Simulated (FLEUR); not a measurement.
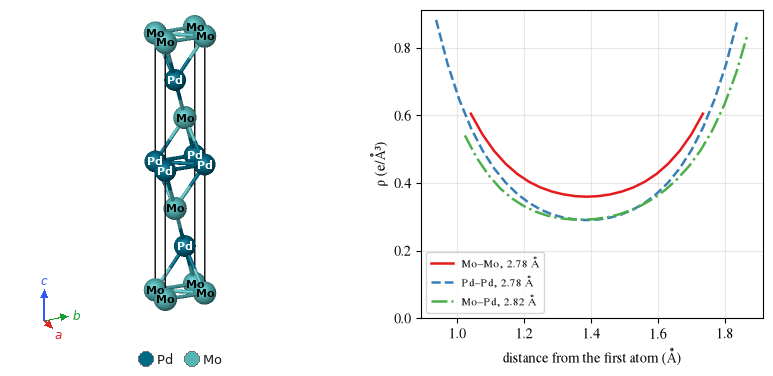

Figure 1: MoPd. Electron density along straight lines between neighbouring atoms. The curves leave out the atomic cores. The structure is drawn too.

Space group R-3m; a structure from a database of computed crystals, not necessarily the ambient phase.

All numbers below come from Kohn-Sham DFT of a periodic cell, r2SCAN, all-electron (FLEUR).

The calculation treats all electrons.

```cif
data_structure
_symmetry_space_group_name_H-M 'P 1'
_symmetry_Int_Tables_number 1
_cell_length_a 2.7753
_cell_length_b 2.7753
_cell_length_c 13.9343
_cell_angle_alpha 90.000
_cell_angle_beta 90.000
_cell_angle_gamma 120.000
_cell_volume 92.95
loop_
_atom_site_label
_atom_site_type_symbol
_atom_site_fract_x
_atom_site_fract_y
_atom_site_fract_z
_atom_site_occupancy
Pd1 Pd 0.33333 0.66667 0.16667 1
Pd2 Pd 0.00000 0.00000 0.50000 1
Pd3 Pd 0.66667 0.33333 0.83333 1
Mo1 Mo 0.00000 0.00000 0.00000 1
Mo2 Mo 0.66667 0.33333 0.33333 1
Mo3 Mo 0.33333 0.66667 0.66667 1
```

Compare the contacts.

Mo–Mo (2.78 Å): ρ at the midpoint is about 0.36 e/Å³.
Pd–Pd (2.78 Å): the density is about 0.29 e/Å³ at the midpoint.
Mo–Pd (2.82 Å): the density is about 0.29 e/Å³ at the midpoint.

Run time: the r2SCAN band structure behind this (2 atoms in its input) took 3.3 min (wall time) on one thread of Arm Neoverse V2. The command was `inpgen -f crystal.txt -profile fastHighL; fleur_MPI; fleur_MPI (bands)`. The host was shared, so the time is rough.
